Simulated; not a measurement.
**Run report: CH4BInOSi, molecular dynamics (part 1 of 3)**

The run: molecular dynamics of CH4BInOSi. Method and program: RKS revPBE-d3bjatm/def2-SVP.

The geometry comes from this level: PBE0-D4/def2-TZVP. Figures and captions count atoms from 1; the log counts them from 0 in places.

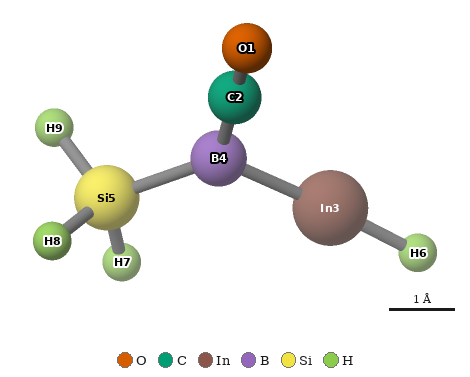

The input geometry (ball-and-stick view, seen at a tilt; atoms are numbered from 1 in the order of the input). Sticks mark near contacts. Bond lengths as drawn: B–C 1.43 Å, B–In 2.07 Å, B–Si 1.97 Å, C–O 1.16 Å, H–In 1.70 Å and H–Si 1.49 to 1.50 Å.

The input:
```yaml
crystal:
  periodic: [false, false, false]
  atoms:
    - {symbol: O, position_ang: [1.304114, -2.779400, -0.214778]}
    - {symbol: C, position_ang: [0.899716, -1.702607, -0.107473]}
    - {symbol: In, position_ang: [1.832483, 0.985846, 0.616020]}
    - {symbol: B, position_ang: [0.388057, -0.371395, 0.022334]}
    - {symbol: Si, position_ang: [-1.454507, 0.262256, -0.292780]}
    - {symbol: H, position_ang: [2.934754, 2.182641, 1.099118]}
    - {symbol: H, position_ang: [-1.517088, 1.734065, -0.035931]}
    - {symbol: H, position_ang: [-1.924075, 0.056252, -1.692857]}
    - {symbol: H, position_ang: [-2.463462, -0.367647, 0.606347]}
basis:
  gaussian: {orbitals: def2-SVP}
hamiltonian: {xc: {name: revPBE}, dispersion: d3bjatm}
md: {timestep: 1 fs, n_steps: 50, ensemble: nve, temperature: 300, initial_velocities: maxwell_boltzmann, seed: 975}
```

Launched with:
```bash
dft run in.yaml --threads 4 --pin off --events-out ev --progress --plain --max-ram 10444MiB
```

The program's output:
```
Functional definition: revPBE
  name "revPBE"
  cite "Zhang & Yang, Phys. Rev. Lett. 80, 890 (1998) doi:10.1103/PhysRevLett.80.890"
  cite "Perdew, Burke & Ernzerhof, Phys. Rev. Lett. 77, 3865 (1996) doi:10.1103/PhysRevLett.77.3865"
  parameter kappa = 1.245
  parameter beta = 0.06672455060314922
  exchange = pbe_x(kappa = kappa, mu = beta*pi^2/3)
  correlation = pbe_c(beta = beta)
1199 factors; their error is unknown
mean field evaluation 1: about -16859.8653 eV, gradient 5.3e1 eV
mean field evaluation 2: about -16782.8774 eV, gradient 1.3e2 eV
mean field evaluation 4: about -16868.1310 eV, gradient 1.6e1 eV
mean field evaluation 8: about -16869.2215 eV, gradient 2.6e-1 eV
mean field evaluation 16: about -16869.1721 eV, gradient 3.3e-4 eV
mean field -16869.17211601 eV, -619.9306409278 hartree, gradient 7.4e-5 eV, S^2 0.000000; 0 other end points of the search recorded, 0 dependent functions left out
the calculation of the forces begins
reference -16869.17217207 eV, -619.9306429881 hartree; 29, 29 occupied and 77, 77 virtual orbitals, 1199 factors
md step     0: t =     0.00 fs  T =   300.0 K  F+E_penalty+E_count = -16869.67115111 eV  E_kin = 0.271446 eV  conserved = -16869.39970511 eV  (29 SCF iters)
these checks for a lower state are left out or cut short: starts, cluster_reference, orbital_swaps, neighbouring_geometries, increment
1199 factors; their error is unknown
mean field -16869.17670731 eV, -619.9308096549 hartree, gradient 2.3e-5 eV, S^2 0.000000; 0 other end points of the search recorded, 0 dependent functions left out
the calculation of the forces begins
reference -16869.17676340 eV, -619.9308117164 hartree; 29, 29 occupied and 77, 77 virtual orbitals, 1199 factors
md step     1: t =     1.00 fs  T =   304.2 K  F+E_penalty+E_count = -16869.67542204 eV  E_kin = 0.275248 eV  conserved = -16869.40017373 eV  (32 SCF iters, 3 dispersion substeps)
[... from here on the SCF iterations and repeated set-up lines of each step are left out, up to the last step ...]
md step     2: t =     2.00 fs  T =   294.8 K  F+E_penalty+E_count = -16869.66706298 eV  E_kin = 0.266778 eV  conserved = -16869.40028480 eV  (32 SCF iters, 3 dispersion substeps)
md step     3: t =     3.00 fs  T =   270.2 K  F+E_penalty+E_count = -16869.64444963 eV  E_kin = 0.244481 eV  conserved = -16869.39996856 eV  (32 SCF iters, 3 dispersion substeps)
md step     4: t =     4.00 fs  T =   235.6 K  F+E_penalty+E_count = -16869.61252900 eV  E_kin = 0.213158 eV  conserved = -16869.39937146 eV  (32 SCF iters, 3 dispersion substeps)
md step     5: t =     5.00 fs  T =   201.0 K  F+E_penalty+E_count = -16869.58060079 eV  E_kin = 0.181834 eV  conserved = -16869.39876646 eV  (32 SCF iters, 3 dispersion substeps)
md step     6: t =     6.00 fs  T =   176.5 K  F+E_penalty+E_count = -16869.55808482 eV  E_kin = 0.159658 eV  conserved = -16869.39842719 eV  (32 SCF iters, 3 dispersion substeps)
md step     7: t =     7.00 fs  T =   167.7 K  F+E_penalty+E_count = -16869.55024781 eV  E_kin = 0.151737 eV  conserved = -16869.39851062 eV  (31 SCF iters, 3 dispersion substeps)
md step     8: t =     8.00 fs  T =   173.3 K  F+E_penalty+E_count = -16869.55579368 eV  E_kin = 0.156818 eV  conserved = -16869.39897544 eV  (32 SCF iters, 3 dispersion substeps)
md step     9: t =     9.00 fs  T =   185.6 K  F+E_penalty+E_count = -16869.56754965 eV  E_kin = 0.167969 eV  conserved = -16869.39958018 eV  (32 SCF iters, 3 dispersion substeps)
md step    10: t =    10.00 fs  T =   194.8 K  F+E_penalty+E_count = -16869.57626326 eV  E_kin = 0.176287 eV  conserved = -16869.39997590 eV  (32 SCF iters, 3 dispersion substeps)
md step    11: t =    11.00 fs  T =   194.6 K  F+E_penalty+E_count = -16869.57596114 eV  E_kin = 0.176053 eV  conserved = -16869.39990832 eV  (32 SCF iters, 3 dispersion substeps)
md step    12: t =    12.00 fs  T =   186.0 K  F+E_penalty+E_count = -16869.56771276 eV  E_kin = 0.168273 eV  conserved = -16869.39943951 eV  (31 SCF iters, 3 dispersion substeps)
md step    13: t =    13.00 fs  T =   176.4 K  F+E_penalty+E_count = -16869.55856993 eV  E_kin = 0.159613 eV  conserved = -16869.39895734 eV  (31 SCF iters, 3 dispersion substeps)
md step    14: t =    14.00 fs  T =   173.4 K  F+E_penalty+E_count = -16869.55577716 eV  E_kin = 0.156933 eV  conserved = -16869.39884380 eV  (30 SCF iters, 3 dispersion substeps)
md step    15: t =    15.00 fs  T =   179.1 K  F+E_penalty+E_count = -16869.56114090 eV  E_kin = 0.162020 eV  conserved = -16869.39912103 eV  (32 SCF iters, 3 dispersion substeps)
md step    16: t =    16.00 fs  T =   189.0 K  F+E_penalty+E_count = -16869.57055039 eV  E_kin = 0.171039 eV  conserved = -16869.39951128 eV  (32 SCF iters, 3 dispersion substeps)
md step    17: t =    17.00 fs  T =   197.0 K  F+E_penalty+E_count = -16869.57797090 eV  E_kin = 0.178214 eV  conserved = -16869.39975646 eV  (32 SCF iters, 3 dispersion substeps)
md step    18: t =    18.00 fs  T =   198.6 K  F+E_penalty+E_count = -16869.57943315 eV  E_kin = 0.179659 eV  conserved = -16869.39977431 eV  (31 SCF iters, 3 dispersion substeps)
md step    19: t =    19.00 fs  T =   193.3 K  F+E_penalty+E_count = -16869.57448389 eV  E_kin = 0.174874 eV  conserved = -16869.39960943 eV  (32 SCF iters, 3 dispersion substeps)
md step    20: t =    20.00 fs  T =   183.7 K  F+E_penalty+E_count = -16869.56560953 eV  E_kin = 0.166257 eV  conserved = -16869.39935213 eV  (32 SCF iters, 3 dispersion substeps)
md step    21: t =    21.00 fs  T =   174.3 K  F+E_penalty+E_count = -16869.55678871 eV  E_kin = 0.157676 eV  conserved = -16869.39911233 eV  (33 SCF iters, 3 dispersion substeps)
md step    22: t =    22.00 fs  T =   168.7 K  F+E_penalty+E_count = -16869.55167488 eV  E_kin = 0.152666 eV  conserved = -16869.39900934 eV  (33 SCF iters, 3 dispersion substeps)
md step    23: t =    23.00 fs  T =   168.7 K  F+E_penalty+E_count = -16869.55174116 eV  E_kin = 0.152621 eV  conserved = -16869.39912030 eV  (33 SCF iters, 3 dispersion substeps)
md step    24: t =    24.00 fs  T =   172.1 K  F+E_penalty+E_count = -16869.55515366 eV  E_kin = 0.155737 eV  conserved = -16869.39941652 eV  (33 SCF iters, 3 dispersion substeps)
md step    25: t =    25.00 fs  T =   174.2 K  F+E_penalty+E_count = -16869.55734007 eV  E_kin = 0.157614 eV  conserved = -16869.39972597 eV  (33 SCF iters, 3 dispersion substeps)
md step    26: t =    26.00 fs  T =   170.1 K  F+E_penalty+E_count = -16869.55371781 eV  E_kin = 0.153923 eV  conserved = -16869.39979513 eV  (33 SCF iters, 3 dispersion substeps)
md step    27: t =    27.00 fs  T =   159.2 K  F+E_penalty+E_count = -16869.54352402 eV  E_kin = 0.144051 eV  conserved = -16869.39947282 eV  (33 SCF iters, 3 dispersion substeps)
md step    28: t =    28.00 fs  T =   147.0 K  F+E_penalty+E_count = -16869.53190269 eV  E_kin = 0.132994 eV  conserved = -16869.39890917 eV  (33 SCF iters, 3 dispersion substeps)
md step    29: t =    29.00 fs  T =   142.5 K  F+E_penalty+E_count = -16869.52747400 eV  E_kin = 0.128964 eV  conserved = -16869.39851036 eV  (32 SCF iters, 3 dispersion substeps)
md step    30: t =    30.00 fs  T =   152.2 K  F+E_penalty+E_count = -16869.53626282 eV  E_kin = 0.137673 eV  conserved = -16869.39858981 eV  (32 SCF iters, 3 dispersion substeps)
md step    31: t =    31.00 fs  T =   174.6 K  F+E_penalty+E_count = -16869.55705980 eV  E_kin = 0.157977 eV  conserved = -16869.39908285 eV  (32 SCF iters, 3 dispersion substeps)
md step    32: t =    32.00 fs  T =   201.9 K  F+E_penalty+E_count = -16869.58229213 eV  E_kin = 0.182638 eV  conserved = -16869.39965370 eV  (32 SCF iters, 3 dispersion substeps)
md step    33: t =    33.00 fs  T =   224.4 K  F+E_penalty+E_count = -16869.60303880 eV  E_kin = 0.203049 eV  conserved = -16869.39999026 eV  (32 SCF iters, 3 dispersion substeps)
md step    34: t =    34.00 fs  T =   236.5 K  F+E_penalty+E_count = -16869.61391476 eV  E_kin = 0.213949 eV  conserved = -16869.39996539 eV  (32 SCF iters, 3 dispersion substeps)
md step    35: t =    35.00 fs  T =   238.2 K  F+E_penalty+E_count = -16869.61515349 eV  E_kin = 0.215504 eV  conserved = -16869.39964960 eV  (32 SCF iters, 3 dispersion substeps)
md step    36: t =    36.00 fs  T =   234.7 K  F+E_penalty+E_count = -16869.61157927 eV  E_kin = 0.212334 eV  conserved = -16869.39924527 eV  (33 SCF iters, 3 dispersion substeps)
md step    37: t =    37.00 fs  T =   232.6 K  F+E_penalty+E_count = -16869.60943811 eV  E_kin = 0.210444 eV  conserved = -16869.39899412 eV  (33 SCF iters, 3 dispersion substeps)
md step    38: t =    38.00 fs  T =   236.1 K  F+E_penalty+E_count = -16869.61264775 eV  E_kin = 0.213589 eV  conserved = -16869.39905914 eV  (31 SCF iters, 3 dispersion substeps)
md step    39: t =    39.00 fs  T =   244.1 K  F+E_penalty+E_count = -16869.62026858 eV  E_kin = 0.220827 eV  conserved = -16869.39944193 eV  (33 SCF iters, 3 dispersion substeps)
md step    40: t =    40.00 fs  T =   250.4 K  F+E_penalty+E_count = -16869.62649825 eV  E_kin = 0.226536 eV  conserved = -16869.39996260 eV  (33 SCF iters, 3 dispersion substeps)
md step    41: t =    41.00 fs  T =   246.7 K  F+E_penalty+E_count = -16869.62351085 eV  E_kin = 0.223199 eV  conserved = -16869.40031171 eV  (32 SCF iters, 3 dispersion substeps)
md step    42: t =    42.00 fs  T =   227.7 K  F+E_penalty+E_count = -16869.60622066 eV  E_kin = 0.206013 eV  conserved = -16869.40020809 eV  (33 SCF iters, 3 dispersion substeps)
md step    43: t =    43.00 fs  T =   195.5 K  F+E_penalty+E_count = -16869.57649124 eV  E_kin = 0.176872 eV  conserved = -16869.39961962 eV  (32 SCF iters, 3 dispersion substeps)
md step    44: t =    44.00 fs  T =   159.8 K  F+E_penalty+E_count = -16869.54343684 eV  E_kin = 0.144558 eV  conserved = -16869.39887849 eV  (32 SCF iters, 3 dispersion substeps)
md step    45: t =    45.00 fs  T =   132.6 K  F+E_penalty+E_count = -16869.51839272 eV  E_kin = 0.119947 eV  conserved = -16869.39844596 eV  (32 SCF iters, 3 dispersion substeps)
md step    46: t =    46.00 fs  T =   121.1 K  F+E_penalty+E_count = -16869.50808274 eV  E_kin = 0.109579 eV  conserved = -16869.39850378 eV  (32 SCF iters, 3 dispersion substeps)
md step    47: t =    47.00 fs  T =   124.8 K  F+E_penalty+E_count = -16869.51180871 eV  E_kin = 0.112951 eV  conserved = -16869.39885807 eV  (32 SCF iters, 3 dispersion substeps)
md step    48: t =    48.00 fs  T =   138.0 K  F+E_penalty+E_count = -16869.52411889 eV  E_kin = 0.124897 eV  conserved = -16869.39922217 eV  (32 SCF iters, 3 dispersion substeps)
md step    49: t =    49.00 fs  T =   154.4 K  F+E_penalty+E_count = -16869.53912029 eV  E_kin = 0.139671 eV  conserved = -16869.39944972 eV  (33 SCF iters, 3 dispersion substeps)
these checks for a lower state are left out or cut short: starts, cluster_reference, orbital_swaps, neighbouring_geometries, increment
1199 factors; their error is unknown
mean field -16869.05925045 eV, -619.9264931952 hartree, gradient 9.7e-6 eV, S^2 0.000000; 0 other end points of the search recorded, 0 dependent functions left out
the calculation of the forces begins
reference -16869.05930711 eV, -619.9264952772 hartree; 29, 29 occupied and 77, 77 virtual orbitals, 1199 factors
1199 factors; their error is unknown
mean field evaluation 416: about -16860.5874 eV, gradient 5.0e1 eV
mean field -16869.05925045 eV, -619.9264931952 hartree, gradient 9.6e-6 eV, S^2 0.000000; 1 other end points of the search recorded, 0 dependent functions left out
the calculation of the forces begins
reference -16869.05930711 eV, -619.9264952772 hartree; 29, 29 occupied and 77, 77 virtual orbitals, 1199 factors
md step    50: t =    50.00 fs  T =   169.6 K  F+E_penalty+E_count = -16869.55294813 eV  E_kin = 0.153423 eV  conserved = -16869.39952553 eV  (31 SCF iters, 3 dispersion substeps)
```

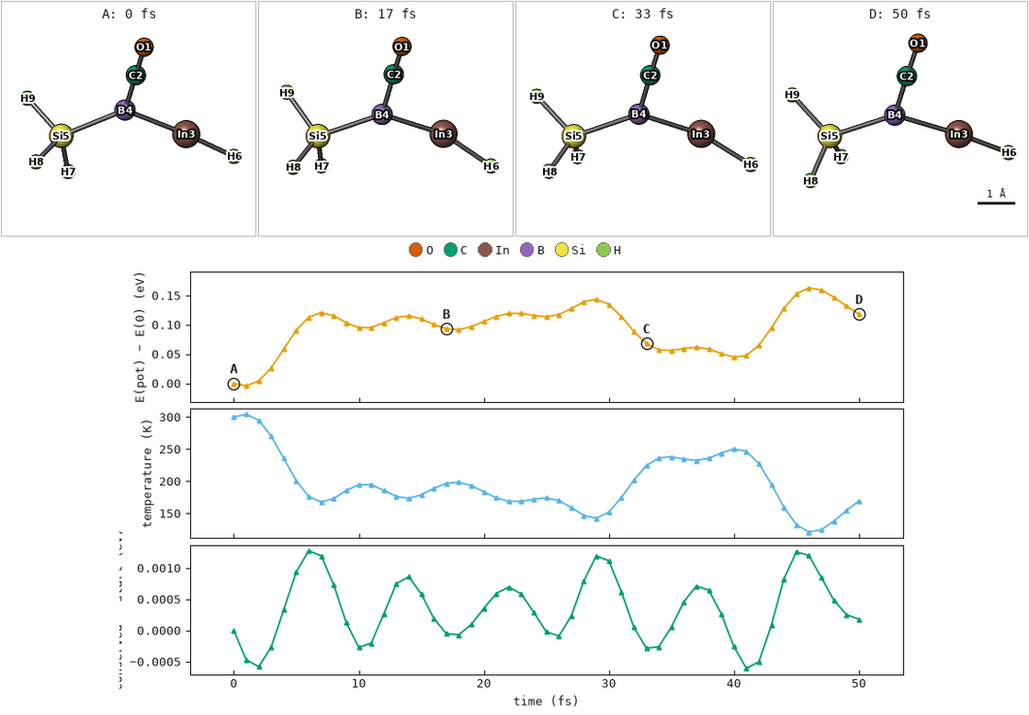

Frames of the molecular dynamics (ball-and-stick, seen at a tilt) above the curves, on which the letters mark them. The trajectory kept here has 51 frames over 50 fs. The temperature starts at 300 K, ranges from 121 to 304 K and averages 188 K over the second half. The potential energy ends 0.118 eV above its first value. The conserved quantity stays within 0.0019 eV. After an unweighted best fit of the last frame on the first, the root-mean-square displacement is 0.30 Å, and H8 has moved furthest (0.51 Å).

```
Total energy: -16869.55300478 eV, -619.9446383319 hartree
Atom 0 at     1.357755    -2.834670    -0.091651 Å, force    -0.138080     0.096341    -0.343687 eV/Å
Atom 1 at     0.904238    -1.751788    -0.198169 Å, force    -0.288672     1.276745     0.541206 eV/Å
Atom 2 at     1.852680     0.992861     0.622290 Å, force    -0.240681    -0.150740    -0.140634 eV/Å
Atom 3 at     0.356214    -0.352538    -0.173788 Å, force     0.628775    -1.145443     0.048163 eV/Å
Atom 4 at    -1.553439     0.272057    -0.287811 Å, force     0.456047     0.171908     0.343285 eV/Å
Atom 5 at     2.982866     2.188970     1.260720 Å, force    -0.209970    -0.225622    -0.118220 eV/Å
Atom 6 at    -1.548788     1.606105     0.456722 Å, force    -0.267518    -0.266673     0.162200 eV/Å
Atom 7 at    -1.950398     0.742317    -1.652543 Å, force    -0.217277    -0.234800    -0.280486 eV/Å
Atom 8 at    -2.561400    -0.743164     0.288892 Å, force     0.277376     0.478285    -0.211827 eV/Å
Dipole moment:     0.470459     0.425493     0.236931 e Å
```

Trajectory as extended XYZ (Å, eV, eV/Å), 51 frames, from step=0 to step=50:
```
9
Properties=species:S:1:pos:R:3:forces:R:3 step=0 time_fs=0.0 energy=-16869.67115 temperature=300.0
O     1.3041   -2.7794   -0.2148    0.8142  -2.1962  -0.2212
C     0.8997   -1.7026   -0.1075   -0.5266   1.3148   0.1235
In    1.8325    0.9858    0.6160    0.1138   0.1446   0.0538
B     0.3881   -0.3714    0.0223   -0.2992   0.3282  -0.0085
Si   -1.4545    0.2623   -0.2928    0.0485   0.0377   0.0185
H     2.9348    2.1826    1.0991    0.2313   0.2533   0.1018
H    -1.5171    1.7341   -0.0359   -0.0394   0.3212   0.0501
H    -1.9241    0.0563   -1.6929   -0.1091  -0.0528  -0.3243
H    -2.4635   -0.3676    0.6063   -0.2335  -0.1509   0.2062
9
Properties=species:S:1:pos:R:3:forces:R:3 step=1 time_fs=1.0 energy=-16869.67542 temperature=304.2
O     1.3042   -2.7777   -0.2141    0.7428  -2.0226  -0.1848
C     0.8994   -1.6992   -0.1034   -0.3621   0.9010   0.0527
In    1.8320    0.9851    0.6163    0.2470   0.2775   0.0825
B     0.3926   -0.3723    0.0150   -0.4598   0.5877   0.0112
Si   -1.4553    0.2628   -0.2925   -0.0391   0.0272   0.2136
H     2.9507    2.1968    1.0720    0.1193   0.1370   0.0677
H    -1.5187    1.7447   -0.0429   -0.0524   0.1551   0.0984
H    -1.9193    0.0838   -1.6967   -0.1373  -0.1041  -0.3310
H    -2.4543   -0.4072    0.6195   -0.0585   0.0412  -0.0103
9
Properties=species:S:1:pos:R:3:forces:R:3 step=2 time_fs=2.0 energy=-16869.66706 temperature=294.8
O     1.3048   -2.7772   -0.2134    0.5948  -1.6429  -0.1253
C     0.8987   -1.6951   -0.0993   -0.1190   0.2752  -0.0380
In    1.8316    0.9844    0.6167    0.3946   0.4271   0.1121
B     0.3968   -0.3727    0.0077   -0.6192   0.8457   0.0282
Si   -1.4562    0.2634   -0.2922   -0.1439   0.0265   0.3391
H     2.9677    2.2122    1.0455   -0.0044   0.0073   0.0347
H    -1.5209    1.7568   -0.0490   -0.0619  -0.0289   0.1400
H    -1.9158    0.1104   -1.7037   -0.1427  -0.1458  -0.2715
H    -2.4457   -0.4463    0.6326    0.1018   0.2358  -0.2194
9
Properties=species:S:1:pos:R:3:forces:R:3 step=3 time_fs=3.0 energy=-16869.64445 temperature=270.2
O     1.3057   -2.7777   -0.2129    0.4041  -1.1464  -0.0509
C     0.8980   -1.6908   -0.0952    0.1569  -0.4431  -0.1379
In    1.8312    0.9837    0.6170    0.5407   0.5767   0.1366
B     0.4004   -0.3723    0.0004   -0.7620   1.0717   0.0405
Si   -1.4571    0.2640   -0.2918   -0.2381   0.0350   0.3743
H     2.9847    2.2277    1.0193   -0.1245  -0.1194   0.0085
H    -1.5236    1.7686   -0.0537   -0.0687  -0.2019   0.1773
H    -1.9136    0.1356   -1.7132   -0.1283  -0.1804  -0.1570
H    -2.4362   -0.4831    0.6436    0.2199   0.4078  -0.3915
```

Time and hardware: the run behind this (9 atoms in its input) needed 20 s of wall time on 4 threads of AMD EPYC 9R45. The host was shared, so the time is rough. The program was a development build.
